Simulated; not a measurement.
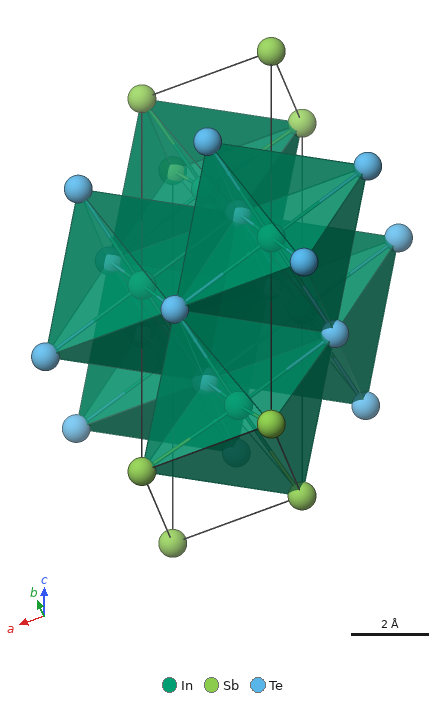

**Figure 1.** The structure as given in the input (polyhedral view of the cell of the calculation, seen at an oblique angle; polyhedra are completed across the faces of the cell).

**Single-point calculation, with input and output: In3SbTe2**

In3SbTe2 (P-3m1, 6 atoms in the cell), computed with DFT PBEsol, scalar-relativistic, plane waves, PAW, no spin polarisation.

The structure derives from a Materials Project entry. Figures and captions count atoms from 1; the log counts them from 0 in places.

The program's output
```
Engine: dft, aarch64-unknown-linux-gnu
Pseudopotentials: kind: paw
Pseudopotential: In, paw, valence charge 13, recommended cutoff 420 eV (normal), In.paw
Pseudopotential: Sb, paw, valence charge 15, recommended cutoff 420 eV (normal), Sb.paw
Pseudopotential: Te, paw, valence charge 16, recommended cutoff 420 eV (normal), Te.paw
Functional definition: PBEsol
  exchange = pbesol_x
  correlation = pbesol_c
Crystal: 6 atoms, lattice volume = 182.656 Å³
Basis set: ecut = 420 eV, 3617 PW (Γ), exchange–correlation on 60×60×144 points (8 copies of the dense FFT grid, shifted against one another)
Bands: 52, of which v1, the nominal top of the filled ones, is band 43 counted from 1 (42 counted from 0)
Symmetry: 12 space group operations
Space group: P-3m1 (ITA 164), of the structure as read, at distance tolerance 5.7e-5 Å
k-points: 43 of 324
Non-local potential: In, projectors of the file, l = 0: 2, l = 1: 2, l = 2: 2, l = 3: 2
Non-local potential: Sb, projectors of the file, l = 0: 2, l = 1: 2, l = 2: 2, l = 3: 2
Non-local potential: Te, projectors of the file, l = 0: 2, l = 1: 2, l = 2: 2, l = 3: 2
PAW form: soft (Blöchl's): semilocal exchange-correlation on the pseudo side does not see the compensation charge
PAW frozen core: In, regenerated for the run's functional, and the local potential with it (the file was generated under x = pbe(κ = 0.804, μ = 0.2195149727645171), c = pbe(β = 0.06672455060314922))
PAW frozen core: Sb, regenerated for the run's functional, and the local potential with it (the file was generated under x = pbe(κ = 0.804, μ = 0.2195149727645171), c = pbe(β = 0.06672455060314922))
PAW frozen core: Te, regenerated for the run's functional, and the local potential with it (the file was generated under x = pbe(κ = 0.804, μ = 0.2195149727645171), c = pbe(β = 0.06672455060314922))
PAW one-centre angular grid: In, 590 points (default); XC on 64 Gauss nodes
PAW one-centre angular grid: Sb, 590 points (default); XC on 64 Gauss nodes
PAW one-centre angular grid: Te, 590 points (default); XC on 64 Gauss nodes
Initial density: superposition of atomic densities (neutral atoms: chi_scale 0, normalization atom), corrected by the library's trained network
Initial wavefunctions: pseudopotential atomic-orbital guess
Functional: x = pbesol(κ = 0.804, μ = 0.12345679012345678), c = pbesol(β = 0.046)
SCF iter   1: F=—  HF=-36788.493296 eV  |F-HF|=—  |Δ(HF+E_count)|=         —  Δρ=3.06e-3  dr2=3.86e-2  ethr=1.77e-3  ⟨swp⟩=7.3  Hψ=8719  notcnv=0  defer=27
preconditioner: auto → Kerker (q_TF=auto, 2.406 Å⁻¹)  [metal: Δε(μ)=0.021 eV  Ē_g=13.022 eV  σ=0.050 eV  W_gap=0.23  n_scr=50 (ndim 8)  ℏωp=20.6 eV  f_vac=0.009  D(μ)=1.46/eV (n_scr^D=4)]
SCF iter   2: F=—  HF=-36788.480314 eV  |F-HF|=—  |Δ(HF+E_count)|=   1.30e-2  Δρ=1.88e-3  dr2=1.57e-2  ethr=4.49e-5  ⟨swp⟩=1.9  Hψ=3027  notcnv=0  defer=77
SCF iter   3: F=—  HF=-36788.477595 eV  |F-HF|=—  |Δ(HF+E_count)|=   2.72e-3  Δρ=7.41e-4  dr2=1.14e-3  ethr=1.82e-5  ⟨swp⟩=2.0  Hψ=3315  notcnv=0  defer=77
SCF iter   4: F=—  HF=-36788.477387 eV  |F-HF|=—  |Δ(HF+E_count)|=   2.09e-4  Δρ=1.94e-4  dr2=3.44e-4  ethr=1.33e-6  ⟨swp⟩=2.0  Hψ=3133  notcnv=0  defer=77
SCF iter   5: F=—  HF=-36788.477373 eV  |F-HF|=—  |Δ(HF+E_count)|=   1.31e-5  Δρ=7.76e-5  dr2=4.50e-5  ethr=4.00e-7  ⟨swp⟩=2.0  Hψ=2351  notcnv=0  defer=38
automatic band count: iteration 5 solves 51 bands in place of 52: the levels show a gap, and the empty bands left out lie too high to hold charge; the band table lists the bands solved (type scf.n_extra_bands for more)
SCF iter   6: F=—  HF=-36788.477379 eV  |F-HF|=—  |Δ(HF+E_count)|=   6.10e-6  Δρ=2.53e-5  dr2=4.32e-6  ethr=5.23e-8  ⟨swp⟩=2.0  Hψ=2585  notcnv=0  defer=38
SCF iter   7: F=—  HF=-36788.477379 eV  |F-HF|=—  |Δ(HF+E_count)|=   1.15e-7  Δρ=1.00e-5  dr2=6.34e-7  ethr=5.03e-9  ⟨swp⟩=2.3  Hψ=3101  notcnv=0  defer=38
SCF iter   8: F=—  HF=-36788.477379 eV  |F-HF|=—  |Δ(HF+E_count)|=   4.07e-8  Δρ=7.02e-6  dr2=1.52e-7  ethr=7.37e-10  ⟨swp⟩=2.0  Hψ=3518  notcnv=0  defer=38
SCF iter   9: F=-36788.477379 eV  HF=-36788.477379 eV  |F-HF|=1.10e-8  |Δ(HF+E_count)|=   7.91e-9  Δρ=2.69e-6  dr2=1.68e-8  ethr=1.16e-10  ⟨swp⟩=9.0  Hψ=8992  notcnv=0
SCF 1 converged in 9 iterations: F = -36788.477379 eV  dr2 = 1.68e-8
  greatest PAW one-centre occupation: 0.998 electrons in one spin orbital (limit 2), on the Te atom at site 5 (counted from 0), in its partial waves of l = 2
```

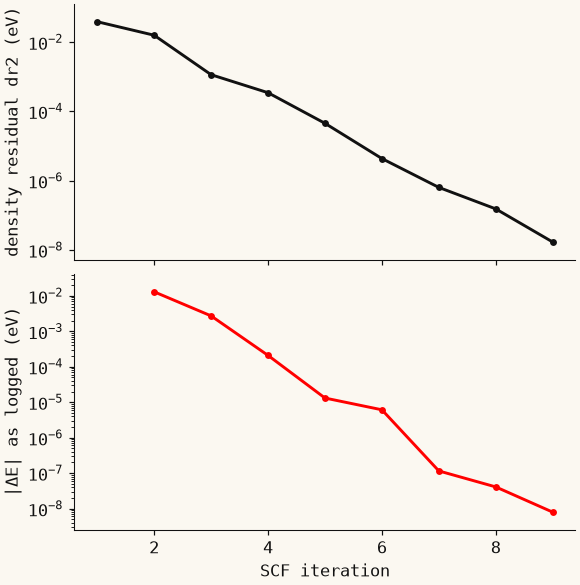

**Figure 2.** Convergence of the self-consistent field: density residual dr2 and size of the energy change against the SCF iteration. The residual falls at every step.

```
SCF converged after 9 iterations
Free energy (F): -36788.477379 eV
Harris-Foulkes:  -36788.477379 eV  (|F-HF|=1.10e-8)
Internal energy: -36788.475376 eV  (E = F + TS)
E sigma→0 (E₀):  -36788.476378 eV
Entropy (-TS):   -0.002004 eV (-0.334 meV/atom)
Fermi energy:    8.773000 eV
--- Per-component energies (eV) ---
  E_band       = -816.242480
  E_kinetic    = 1292.122418
  E_local      = -7574.424790  (includes V_loc(G=0)·N_el)
  E_nonlocal   = 852.942210
  E_hartree    = 3686.859365
  E_xc         = -1023.491364
  E_vxc        = -602.768753  (∫ρ·V_xc dr)
  E_paw        = -25917.925366  (= ΣΔE_a)
  E_vpaw       = -2157.820627  (= ΣTr[D̂ρ^β])
  E_aug_tail   = -0.000300  (compensation charges beyond the density's cutoff)
  E_ewald      = -8106.346744
  E_core_change = 1.789195  (= ΣΔE_core)
  E_smearing   = -0.002004  (= −TS)
  E_closure    = 0.000000  (closes the sum)
  Σ components = -36788.477379   (vs F -36788.477379, Δ=0.00e0)
--- Forces (eV/Å), atoms counted from 1 ---
  atom   1  In     0.00000000     0.00000000     0.00000000
  atom   2  In    -0.00000000    -0.00000000    -0.10153424
  atom   3  In    -0.00000000     0.00000000     0.10153424
  atom   4  Sb     0.00000000     0.00000000     0.00000000
  atom   5  Te     0.00000000    -0.00000000    -0.02724513
  atom   6  Te    -0.00000000     0.00000000     0.02724513
  max |Σ_I F_I| component: 3.47e-18 eV/Å
--- Stress (GPa, compression-positive) ---
       -2.882708      -0.000000      -0.000000
       -0.000000      -2.882708       0.000000
        0.000000       0.000000      -3.028050
  P = ⅓ Tr σ = -2.9312 GPa (-29.312 kbar)
--- Band table (eV; the first three rows and the last of 43) ---
  k-point 0: bands = ["-27.8932", "-27.8932", "-27.8932", "-27.8932", "-27.8903", "-27.8903", "-27.8899", "-27.8899", "-27.8888", "-27.8886", "-19.6439", "-19.6439", "-19.6314", "-19.6314", "-19.6310", "-5.6596", "-5.6596", "-5.6520", "-5.6520", "-5.6361", "-5.6361", "-5.6216", "-5.6181", "-5.6169", "-5.6138", "-5.6138", "-5.6016", "-5.6016", "-5.5922", "-5.5922", "-3.1323", "-2.5980", "-1.2322", "3.2631", "3.2740", "7.0028", "7.5306", "7.5306", "7.6248", "7.6248", "7.8503", "8.7086", "8.7086", "10.1065", "10.1316", "11.4906", "11.4949", "11.4949", "11.6677", "11.6677", "11.8760"]
  k-point 1: bands = ["-27.8932", "-27.8932", "-27.8932", "-27.8932", "-27.8903", "-27.8903", "-27.8899", "-27.8899", "-27.8888", "-27.8886", "-19.6439", "-19.6439", "-19.6314", "-19.6314", "-19.6310", "-5.6622", "-5.6622", "-5.6477", "-5.6477", "-5.6372", "-5.6372", "-5.6217", "-5.6180", "-5.6169", "-5.6129", "-5.6129", "-5.6047", "-5.6047", "-5.5905", "-5.5905", "-3.1038", "-2.6578", "-1.1701", "2.6158", "4.1630", "6.2725", "7.5240", "7.5240", "7.6317", "7.6317", "8.4852", "8.7165", "8.7165", "9.8150", "10.2716", "11.1425", "11.1425", "11.3024", "12.2285", "12.2285", "12.2602"]
  k-point 2: bands = ["-27.8932", "-27.8932", "-27.8932", "-27.8932", "-27.8903", "-27.8903", "-27.8899", "-27.8899", "-27.8888", "-27.8886", "-19.6439", "-19.6439", "-19.6314", "-19.6314", "-19.6310", "-5.6639", "-5.6639", "-5.6427", "-5.6427", "-5.6401", "-5.6401", "-5.6218", "-5.6179", "-5.6169", "-5.6099", "-5.6099", "-5.6096", "-5.6096", "-5.5892", "-5.5892", "-3.0676", "-2.7228", "-1.1090", "2.3665", "5.0412", "5.3669", "7.5180", "7.5180", "7.6377", "7.6377", "8.7246", "8.7246", "9.1275", "9.3928", "10.3232", "10.9900", "10.9900", "11.1991", "12.8293", "12.8721", "12.8722"]
  k-point 42: bands = ["-27.8930", "-27.8929", "-27.8929", "-27.8927", "-27.8902", "-27.8900", "-27.8900", "-27.8898", "-27.8881", "-27.8881", "-19.6434", "-19.6434", "-19.6305", "-19.6305", "-19.6289", "-5.7209", "-5.7209", "-5.7153", "-5.6488", "-5.6488", "-5.6455", "-5.6102", "-5.6102", "-5.6056", "-5.6029", "-5.6029", "-5.6022", "-5.5835", "-5.5835", "-5.5835", "-1.8943", "-1.8943", "0.2119", "3.1136", "3.1136", "3.1211", "5.4139", "5.5896", "5.5896", "5.8072", "5.8072", "6.3390", "9.5729", "9.6462", "9.6462", "11.3023", "11.3023", "11.6054", "14.0886", "14.1981", "14.1981"]
--- Bader charges: 6 sites ---
  site symbol  charge [e]  shift [e]
     0     In      0.5790     0.0000
     1     In      0.5036     0.0000
     2     In      0.5036     0.0000
     3     Sb     -0.4304     0.0000
     4     Te     -0.5779     0.0000
     5     Te     -0.5779     0.0000
  estimated error of the sums over rays = 2.4e-4 e
```

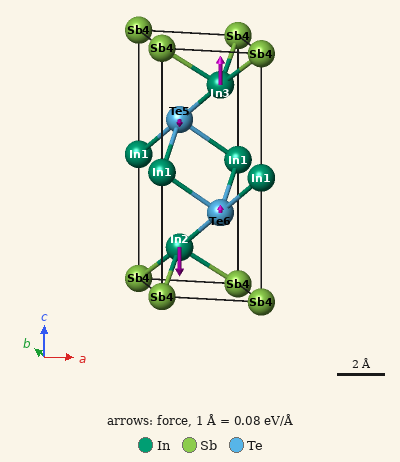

**Figure 3.** Forces on the atoms as pink arrows (ball-and-stick view of the cell of the calculation, seen slightly off an axis; atoms are numbered from 1 in the order of the input). The largest act on In2, In3 (0.10 eV/Å). The geometry is not a stationary point of this energy.

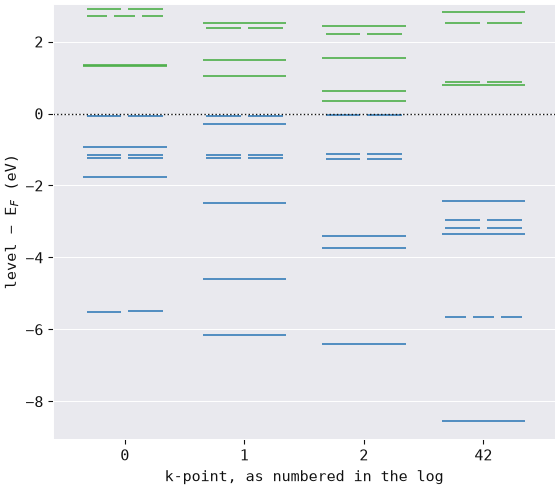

**Figure 4.** Kohn–Sham levels near the Fermi level (dotted) at the few k-points that the log prints; levels within 0.02 eV of each other stand side by side. The system is metallic on the full mesh.

The run was set up as follows.

Input file
```yaml
crystal:
  lattice:
    - [4.4280963236, 0.0, 0.0]
    - [-2.2140481618, 3.8348439066, 0.0]
    - [0.0, 0.0, 10.756447]
  atoms:
    - { symbol: In, position: [0.0, 0.0, 0.5] }
    - { symbol: In, position: [0.33333333, 0.66666667, 0.156926] }
    - { symbol: In, position: [0.66666667, 0.33333333, 0.843074] }
    - { symbol: Sb, position: [0.0, 0.0, 0.0] }
    - { symbol: Te, position: [0.33333333, 0.66666667, 0.671686] }
    - { symbol: Te, position: [0.66666667, 0.33333333, 0.328314] }
basis:
  ecutwfc: 420
  fft_grid_basis: typed
kpoints:
  mp_grid: { grid: [9, 9, 4] }
hamiltonian:
  xc: pbesol
  pseudopotentials: { kind: paw }
scf:
  occupations: { method: gaussian, width: 0.05 }
output:
  forces: true
  stress: true
  eigenvalues: true
  bader: true
  write_density: true
  volumetric_format: npy
```

Run as:
```bash
dft run input.yaml --threads 2 --pin off --max-ram 4096MiB --backend cpu --events-out ev --progress --plain --runs-dir out
```

Key numbers

- outcome: converged
- space group (tolerance 0.01 Å): P-3m1 (164)
- electrons treated: 86
- free energy: −36788.4774 eV
- Fermi energy: 8.773 eV
- gap on the k-point mesh: none (metallic)
- pressure: −2.93 GPa
- largest force (length of the vector): 0.102 eV/Å
- hardware: 2 threads of Arm Neoverse N1, 98 GiB of memory available, shared host
- wall time: 43 s (CPU time 84 s)
- peak memory: 0.63 GiB
